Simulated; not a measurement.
# Quasi-harmonic thermodynamics of BeTe (F-43m), part 2 of 2

Aim: the lattice, expansion, heat capacity and bulk modulus of BeTe as it warms.

What experiment has found for this phase:
- bulk modulus 67 GPa near room temperature (given in “High-Throughput Prediction of Finite-Temperature Properties using the Quasi-Harmonic Approximation”, 2016, arXiv:1603.06924)

DFT RPBE, scalar-relativistic, plane waves, PAW.

So far. Step 2 (Probe on a coarse mesh): The start is under 6.0 GPa at this level and looks like an insulator or semiconductor on this mesh. Step 5 (Relaxing to small residual forces and stress): The residual pressure is -0.0048 GPa, small enough for phonons. The relaxed cell has a = 5.717 Å (conventional setting).

The database entry behind the starting cell differs from later determinations by our own check (an axis about 1.5 % short against later determinations), so it need not match the best structure at ambient conditions.

## (6) Phonons on strained cells

Thermal expansion follows from how the free energy of the vibrations (and of the electrons in a metal) changes with strain, so the program makes strained cells, their phonons and a fit in one run.

File input.yaml:

```yaml
crystal:
  lattice:
    - [0.0, 2.8584041282, 2.8584041282]
    - [2.8584041282, 0.0, 2.8584041282]
    - [2.8584041282, 2.8584041282, 0.0]
  atoms:
    - { symbol: Be, position: [0.0, 0.0, 0.0] }
    - { symbol: Te, position: [0.25, 0.25, 0.25] }
kpoints:
  mp_grid: { grid: [8, 8, 8] }
hamiltonian:
  xc: rpbe
scf:
  occupations: { method: fixed }
output:
  eigenvalues: true
phonons:
  method: dfpt
  qmesh: [4, 4, 4]
  temperatures: { t_max: 800.0, t_step: 50 }
  thermal_expansion: {}
```

Started as:

```sh
> dft run input.yaml --threads 4 --pin off --max-ram 8192MiB --backend cpu --events-out ev --progress --plain --runs-dir out
```

Numbers of over 12 decimals in the logs are rounded to 6 here.

The program printed:

```text
Warning: phonons: the dynamical matrix that this run interpolates holds no multipole term above the dipole-dipole one, and a site of this crystal is no centre of inversion, so its interpolated transverse optical and acoustic branches and sound speeds can stay off near Gamma, and the density of states and the thermodynamics with them. What a run solves at a wave vector of phonons.qpoints, Gamma apart, where the deck admits one, is free of this, and under fd what a larger phonons.supercell samples
[...]
Crystal: 2 atoms, lattice volume = 46.709 Å³
Basis set: ecut = 487.2 eV, 1139 PW (Γ), exchange–correlation on 60×60×60 points (8 copies of the dense FFT grid, shifted against one another)
Bands: 13, of which v1, the nominal top of the filled ones, is band 9 counted from 1 (8 counted from 0)
Symmetry: 24 space group operations
[...]
k-points: 29 of 512 (time reversal used)
[...]
SCF iter   1: F=—  HF=-7083.247678 eV  |F-HF|=—  |Δ(HF+E_count)|=         —  Δρ=1.51e-3  dr2=9.56e-4  ethr=1.77e-3  ⟨swp⟩=5.6  Hψ=2057  notcnv=0  defer=41
[...]
SCF iter   8: F=-7083.247991 eV  HF=-7083.247991 eV  |F-HF|=9.09e-13  |Δ(HF+E_count)|=  2.36e-10  Δρ=7.28e-8  dr2=4.72e-12  ethr=1.00e-12  ⟨swp⟩=7.0  Hψ=2409  notcnv=0
SCF 1 converged in 8 iterations: F = -7083.247991 eV  dr2 = 4.72e-12
[...]
relax step   1: F+E_penalty+E_count = -7083.24799083 eV  Δ(F+E_penalty+E_count) = +0.000e0 eV  max|allowed force component| = 1.214e-16 eV/Å  Δτ_max = 0.0000 Å  (8 SCF iters, accepted)
SCF converged after 8 iterations
Free energy (F): -7083.247991 eV
[...]
Internal energy: -7083.247991 eV  (E = F + TS)
E sigma→0 (E₀):  -7083.247991 eV
Fermi energy:    6.910883 eV
[...]
--- Stress (GPa, compression-positive) ---
       -0.005763      -0.000000       0.000000
        0.000000      -0.005763       0.000000
       -0.000000       0.000000      -0.005763
  P = ⅓ Tr σ = -0.0058 GPa (-0.058 kbar)
--- Band table (eV; the first three rows and the last of 29) ---
  k-point 0: bands = [... 5 lower, -5.0755, 6.9109, 6.9109, 6.9109, 10.5104, 10.5991, 10.5991, 10.5991]
  k-point 1: bands = [... 5 lower, -4.9376, 5.6650, 6.6958, 6.6958, 10.4298, 10.9214, 10.9214, 11.8450]
  k-point 2: bands = [... 5 lower, -4.5594, 3.7625, 6.2878, 6.2878, 10.1882, 11.4359, 11.4359, 13.7993]
  k-point 28: bands = [... 5 lower, -3.3638, 2.5145, 3.4789, 3.9426, 12.2815, 12.4484, 12.5974, 12.9419]
── thermal expansion: 3 new cells, 3 in all ──
thermal expansion: relaxation of cell 2
thermal expansion: relaxation of cell 3
── thermal expansion: 2 new cells, 5 in all ──
thermal expansion: relaxation of cell 4
thermal expansion: lower-state search of cell 4
thermal expansion: phonons of cell 4
thermal expansion: relaxation of cell 5
thermal expansion: phonons of cell 5
── thermal expansion: 5 new cells, 10 in all ──
thermal expansion: relaxation of cell 6
thermal expansion: relaxation of cell 7
thermal expansion: relaxation of cell 8
thermal expansion: relaxation of cell 9
thermal expansion: relaxation of cell 10
thermal expansion: phonons of cell 6
thermal expansion: phonons of cell 7
--- Relaxed structure (1 steps of the walk, 1 accepted, 0 SCFs on fresh bases) ---
  F+E_penalty+E_count = -7083.24799083 eV   max|allowed force component| = 1.214e-16 eV/Å
  atoms:
    - { symbol: Be, position: [0.0, 0.0, 0.0] }
    - { symbol: Te, position: [0.25, 0.25, 0.25] }
--- Thermal expansion: 10 cells in 3 rounds, 0 GPa ---
  no lower state was reached at cell 4
  without vibrations: a 4.04225, b 4.04225, c 4.04225 Å, V 46.7039 Å³, B 52.65 GPa
  at 0 K: a 4.05390, b 4.05390, c 4.05390 Å, V 47.1089 Å³, B 51.50 GPa
  zero-point expansion: a +0.288, b +0.288, c +0.288, V +0.867 %
      T/K        a/Å        b/Å        c/Å       V/Å³ | expansion of a, b, c, V (1e-6/K)   | that of V in the mean from 25 °C | C_P, C_V (J/mol K of the cell) | B_T, B_S (GPa)
     0.00    4.05390    4.05390    4.05390    47.1089 |    0.00    0.00    0.00    0.00 |   14.68 |     0.000     0.000 |    51.50    51.50
   100.00    4.05441    4.05441    4.05441    47.1267 |    3.06    3.06    3.06    9.17 |   20.19 |    22.749    22.737 |    51.35    51.37
   200.00    4.05651    4.05651    4.05651    47.2000 |    7.09    7.09    7.09   21.27 |   24.98 |    35.877    35.746 |    50.81    51.00
   298.15    4.05983    4.05983    4.05983    47.3160 |    9.33    9.33    9.33   28.00 |       - |    42.465    42.131 |    50.11    50.50
   350.00    4.06187    4.06187    4.06187    47.3875 |   10.05   10.05   10.05   30.14 |   29.15 |    44.442    43.991 |    49.71    50.22
   450.00    4.06616    4.06616    4.06616    47.5376 |   10.97   10.97   10.97   32.91 |   30.85 |    46.835    46.152 |    48.92    49.64
   550.00    4.07075    4.07075    4.07075    47.6990 |   11.59   11.59   11.59   34.77 |   32.14 |    48.257    47.339 |    48.10    49.04
   650.00    4.07558    4.07558    4.07558    47.8687 |   12.07   12.07   12.07   36.20 |   33.20 |    49.211    48.050 |    47.27    48.41
   750.00    4.08058    4.08058    4.08058    48.0453 |   12.48   12.48   12.48   37.43 |   34.11 |    49.918    48.507 |    46.43    47.78
   800.00    4.08315    4.08315    4.08315    48.1360 |   12.66   12.66   12.66   37.99 |   34.53 |    50.215    48.675 |    46.00    47.46
  the static fit leaves 0.001 meV an atom of the energies and, of the stresses, 0.000 GPa of each cell's largest along a strain (root mean squares over the cells), whose Pulay part it has at -0.006 GPa
  vibrations' free energy: its fit passes through its cells
  the electrons' free energy at temperature is not in it: every band gap is over 0.83 eV
  free energies summed between the sampled wave vectors
  estimated error of the fitted expansion in any direction: up to 0.033e-6/K, at 800 K, with few degrees of freedom (an estimate, not a bound: it was exceeded on models of known expansion)
  by sums over the sampled wave vectors an expansion of the volume parts by up to 0.59e-6/K
  by a static energy of one degree less an expansion of the volume parts by up to 0.02e-6/K
  band gaps on the cells' k-points are 2.120 to 2.332 eV
```

The job ended after 5.9 min (4 threads of Intel Xeon Platinum 8488C (Sapphire Rapids), shared host; peak memory 1.3 GiB).

This step gave:

```
pressure                                         : -0.005763 GPa
volume expansion coefficient at 298 K            : 28.00 1e-6/K
C_P at 298 K                                     : 21.23 J/mol-atom/K
entropy at 298 K                                 : 27.35 J/mol-atom/K
isothermal bulk modulus at 298 K                 : 50.11 GPa
Grüneisen parameter at 298 K                     : 0.9489
volume at 298 K                                  : 23.66 Å³/atom
principal linear expansion coefficients at 298 K : 9.334, 9.334, 9.334 1e-6/K
```

Strained cells of the study; zero-point energy where phonons were solved; the pressures are stresses at a fixed cutoff and can carry an offset from the finite basis. Expansion cells, by row:

| cell | \|a\| (Å) | \|b\| (Å) | \|c\| (Å) | V (Å³/atom) | E - E_lowest (meV/atom) | pressure, compression positive (GPa) | gap (eV) | zero-point energy (meV/atom) |
| --- | --- | --- | --- | --- | --- | --- | --- | --- |
| 1 | 4.042 | 4.042 | 4.042 | 23.35 | 0 | -0.012 | 2.193 | - |
| 2 | 4.075 | 4.075 | 4.075 | 23.92 | 2.176 | -1.21 | 2.249 | - |
| 3 | 4.01 | 4.01 | 4.01 | 22.8 | 2.206 | 1.308 | 2.135 | - |
| 4 | 4.043 | 4.043 | 4.043 | 23.36 | 0 | -0.016 | 2.193 | 50.06 |
| 5 | 4.063 | 4.063 | 4.063 | 23.71 | 0.871 | -0.78 | 2.229 | 49.07 |
| 6 | 4.079 | 4.079 | 4.079 | 24 | 2.817 | -1.369 | 2.257 | 48.28 |
| 7 | 4.098 | 4.098 | 4.098 | 24.33 | 6.254 | -1.991 | 2.287 | 47.4 |
| 8 | 4.002 | 4.002 | 4.002 | 22.67 | 3.46 | 1.655 | 2.12 | - |
| 9 | 4.022 | 4.022 | 4.022 | 23.01 | 0.844 | 0.795 | 2.157 | - |
| 10 | 4.126 | 4.126 | 4.126 | 24.83 | 13.84 | -2.859 | 2.332 | - |

Quasi-harmonic; a, b, c are the run's own cell vectors. Expansion, by row:

| T (K) | a (Å) | b (Å) | c (Å) | alpha (deg) | beta (deg) | gamma (deg) | cell volume (Å³/cell) | alpha_a (1e-6/K) | alpha_b (1e-6/K) | alpha_c (1e-6/K) | alpha_V (1e-6/K) | C_P (J/mol-atom/K) | C_V (J/mol-atom/K) | S (J/mol-atom/K) | B_T (GPa) | B_S (GPa) | Grueneisen | extrapolation | fit error (1e-6/K) |
| --- | --- | --- | --- | --- | --- | --- | --- | --- | --- | --- | --- | --- | --- | --- | --- | --- | --- | --- | --- |
| 0 | 4.054 | 4.054 | 4.054 | 60 | 60 | 60 | 47.11 | 0 | 0 | 0 | 0 | 0 | 0 | 0 | 51.5 | 51.5 | - | 0 | 0 |
| 50 | 4.054 | 4.054 | 4.054 | 60 | 60 | 60 | 47.11 | 1.24 | 1.24 | 1.24 | 3.72 | 6.392 | 6.392 | 3.258 | 51.47 | 51.48 | 0.425 | 0 | 0 |
| 100 | 4.054 | 4.054 | 4.054 | 60 | 60 | 60 | 47.13 | 3.06 | 3.06 | 3.06 | 9.17 | 11.38 | 11.37 | 9.404 | 51.35 | 51.37 | 0.587 | 0 | 0 |
| 150 | 4.055 | 4.055 | 4.055 | 60 | 60 | 60 | 47.16 | 5.24 | 5.24 | 5.24 | 15.71 | 15.08 | 15.05 | 14.74 | 51.12 | 51.21 | 0.758 | 0 | 0 |
| 200 | 4.057 | 4.057 | 4.057 | 60 | 60 | 60 | 47.2 | 7.09 | 7.09 | 7.09 | 21.27 | 17.94 | 17.87 | 19.49 | 50.81 | 51 | 0.859 | 0 | 0.01 |
| 250 | 4.058 | 4.058 | 4.058 | 60 | 60 | 60 | 47.26 | 8.42 | 8.42 | 8.42 | 25.27 | 19.92 | 19.8 | 23.72 | 50.46 | 50.76 | 0.916 | 0 | 0.01 |
| 298.1 | 4.06 | 4.06 | 4.06 | 60 | 60 | 60 | 47.32 | 9.33 | 9.33 | 9.33 | 28 | 21.23 | 21.07 | 27.35 | 50.11 | 50.5 | 0.949 | 0 | 0.01 |
| 300 | 4.06 | 4.06 | 4.06 | 60 | 60 | 60 | 47.32 | 9.36 | 9.36 | 9.36 | 28.09 | 21.27 | 21.11 | 27.48 | 50.09 | 50.49 | 0.95 | 0 | 0.01 |
| 350 | 4.062 | 4.062 | 4.062 | 60 | 60 | 60 | 47.39 | 10.05 | 10.05 | 10.05 | 30.14 | 22.22 | 22 | 30.84 | 49.71 | 50.22 | 0.972 | 0 | 0.01 |
| 400 | 4.064 | 4.064 | 4.064 | 60 | 60 | 60 | 47.46 | 10.56 | 10.56 | 10.56 | 31.69 | 22.91 | 22.62 | 33.85 | 49.32 | 49.93 | 0.987 | 0 | 0.01 |
| 450 | 4.066 | 4.066 | 4.066 | 60 | 60 | 60 | 47.54 | 10.97 | 10.97 | 10.97 | 32.91 | 23.42 | 23.08 | 36.58 | 48.92 | 49.64 | 0.999 | 0 | 0.01 |
| 500 | 4.068 | 4.068 | 4.068 | 60 | 60 | 60 | 47.62 | 11.31 | 11.31 | 11.31 | 33.92 | 23.81 | 23.41 | 39.07 | 48.51 | 49.34 | 1.008 | 0 | 0.01 |
| 550 | 4.071 | 4.071 | 4.071 | 60 | 60 | 60 | 47.7 | 11.59 | 11.59 | 11.59 | 34.77 | 24.13 | 23.67 | 41.35 | 48.1 | 49.04 | 1.015 | 0 | 0.01 |
| 600 | 4.073 | 4.073 | 4.073 | 60 | 60 | 60 | 47.78 | 11.84 | 11.84 | 11.84 | 35.52 | 24.39 | 23.87 | 43.46 | 47.69 | 48.73 | 1.021 | 0 | 0.01 |
| 650 | 4.076 | 4.076 | 4.076 | 60 | 60 | 60 | 47.87 | 12.07 | 12.07 | 12.07 | 36.2 | 24.61 | 24.02 | 45.42 | 47.27 | 48.41 | 1.027 | 0 | 0.01 |
| 700 | 4.078 | 4.078 | 4.078 | 60 | 60 | 60 | 47.96 | 12.28 | 12.28 | 12.28 | 36.83 | 24.79 | 24.15 | 47.25 | 46.85 | 48.1 | 1.032 | 0 | 0.02 |
| 750 | 4.081 | 4.081 | 4.081 | 60 | 60 | 60 | 48.05 | 12.48 | 12.48 | 12.48 | 37.43 | 24.96 | 24.25 | 48.97 | 46.43 | 47.78 | 1.037 | 0 | 0.02 |
| 800 | 4.083 | 4.083 | 4.083 | 60 | 60 | 60 | 48.14 | 12.66 | 12.66 | 12.66 | 37.99 | 25.11 | 24.34 | 50.59 | 46 | 47.46 | 1.041 | 0 | 0.03 |

Table of expansion coefficient by temperature; values in 1e-6/K:

| temperature (K) | volume | principal 1 |
| --- | --- | --- |
| 0 | 0 | 0 |
| 50 | 3.72 | 1.24 |
| 100 | 9.17 | 3.06 |
| 150 | 15.7 | 5.24 |
| 200 | 21.3 | 7.09 |
| 250 | 25.3 | 8.42 |
| 298 | 28 | 9.33 |
| 300 | 28.1 | 9.36 |
| 350 | 30.1 | 10.1 |
| 400 | 31.7 | 10.6 |
| 450 | 32.9 | 11.0 |
| 500 | 33.9 | 11.3 |
| 550 | 34.8 | 11.6 |
| 600 | 35.5 | 11.8 |
| 650 | 36.2 | 12.1 |
| 700 | 36.8 | 12.3 |
| 750 | 37.4 | 12.5 |
| 800 | 38.0 | 12.7 |

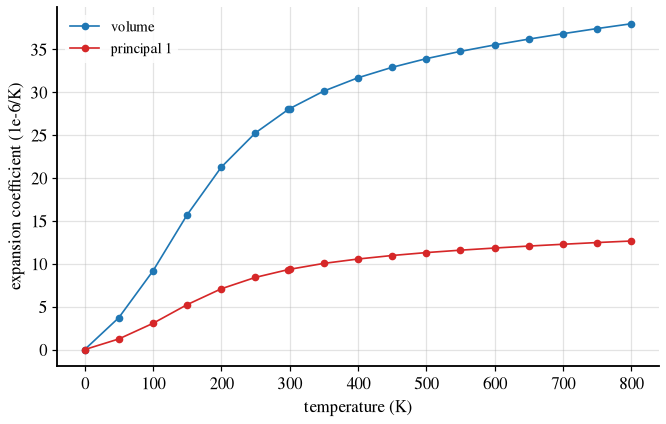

Expansion coefficient, plotted against temperature.

At 298 K the volume expansion is 28.0 × 10⁻⁶/K and B_T is 50.1 GPa. The program raised the cutoff to 487.2 eV by itself: with no cutoff typed, the study takes about 1.16 times the default for its relaxations and scales it with the volume for the phonons.

## (7) Outcome

| Property | Result |
| --- | --- |
| settings of these figures | RPBE, 487.2 eV, k 8×8×8, q 4×4×4 |
| volume expansion coefficient at 298 K | 28.00 1e-6/K |
| C_P at 298 K | 21.23 J/mol-atom/K |
| entropy at 298 K | 27.35 J/mol-atom/K |
| isothermal bulk modulus at 298 K | 50.11 GPa |
| Grüneisen parameter at 298 K | 0.9489 |
| volume at 298 K | 23.66 Å³/atom |
| principal linear expansion coefficients at 298 K | 9.334, 9.334, 9.334 1e-6/K |

What this shows: Near room temperature BeTe expands by 28.0 × 10⁻⁶/K in volume by RPBE, with C_P = 21.2 J/(mol K) per mole of atoms and B_T = 50.1 GPa. C_P at room temperature is 85 % of the classical 3R an atom, so the stiffest modes are still partly frozen out. A measured bulk modulus near room temperature is 67 GPa (arXiv:1603.06924); the calculated 50.1 GPa differs by -25 %. The table does not say whether its value is isothermal or adiabatic. The interpolation has no quadrupole term, so branches near the zone centre are less sure, since this crystal has sites that are not centres of inversion. The PAW files were made for PBE and are used here under another functional, for which the program regenerates the frozen cores. The cell of these runs is 10 % larger in volume than the database cell; frequencies and all that rests on them shift with it.

[Logs are printed without paths, hosts, clocks, repeated set-up lines and the standing remarks that a program may print on its own settings, such as how far it seeks lower states.]

[Hosts, paths, dates, database ids (printed as entryN), source tags and the programs' standing remarks are cut or masked in the printed files.]

[A step with changed settings may run another functional than the one named; its input shows which.]
